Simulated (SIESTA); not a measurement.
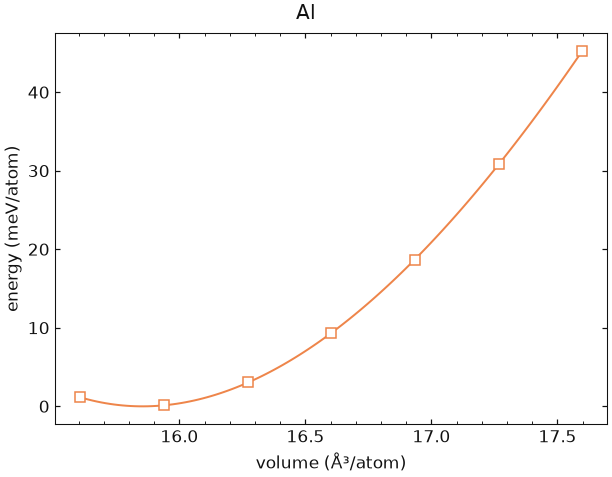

The picture above shows the energy against volume for Al, space group Fm-3m (No. 225).

Structure:
```yaml
crystal:
  lattice:
    - [0.00000, 2.02481, 2.02481]
    - [2.02481, 0.00000, 2.02481]
    - [2.02481, 2.02481, 0.00000]
  atoms:
    - { symbol: Al, position: [0.00000, 0.00000, 0.00000] }
```

Calculation (SIESTA 5.4.2): DFT in numerical atomic orbitals with pseudopotentials, no spin polarisation; energies at scaled volumes of the given cell, shape and fractions fixed, counted from the fit's minimum, third-order Birch-Murnaghan fit. Level: PBE with D3(BJ).

| setting | value |
| --- | --- |
| k mesh | 11×11×11 |
| occupations | Fermi–Dirac |
| smearing width | 0.05 eV |
| potentials | PseudoDojo 0.4 standard, converted to PSML, two zetas on semicore shells |
| program settings | basis DZP, mesh cutoff 500 Ry |

This calculation gives: equilibrium volume 15.85 Å³/atom and bulk modulus 92.6 GPa.

Now the level changes from PBE with D3(BJ) to BLYP with D3(BJ). Predict the effect.

The equilibrium volume hardly changes (15.85 and 15.87 Å³/atom) and the bulk modulus falls from 92.6 to 82.3 GPa (−11 %).

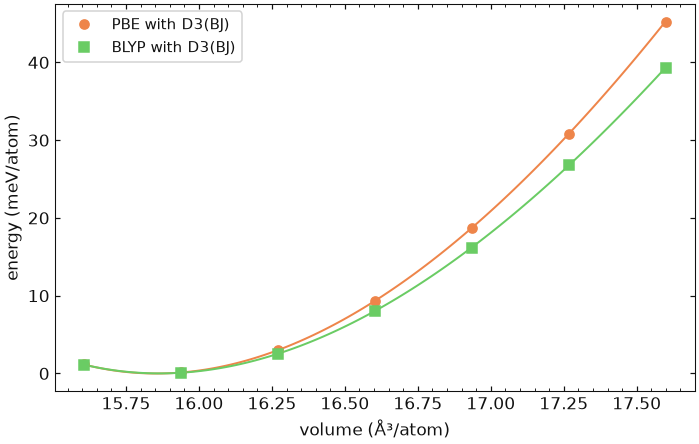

The two results together.

V0 and the bulk modulus come from third-order Birch–Murnaghan fits.

Wall times: BLYP+D3(BJ) equation of state, 1.8 min; PBE+D3(BJ) equation of state, 1.9 min. They ran on one thread of AMD EPYC 9R45 (Zen 5). The times give a sense of scale, and aren't a controlled comparison. The hosts were shared with other jobs.
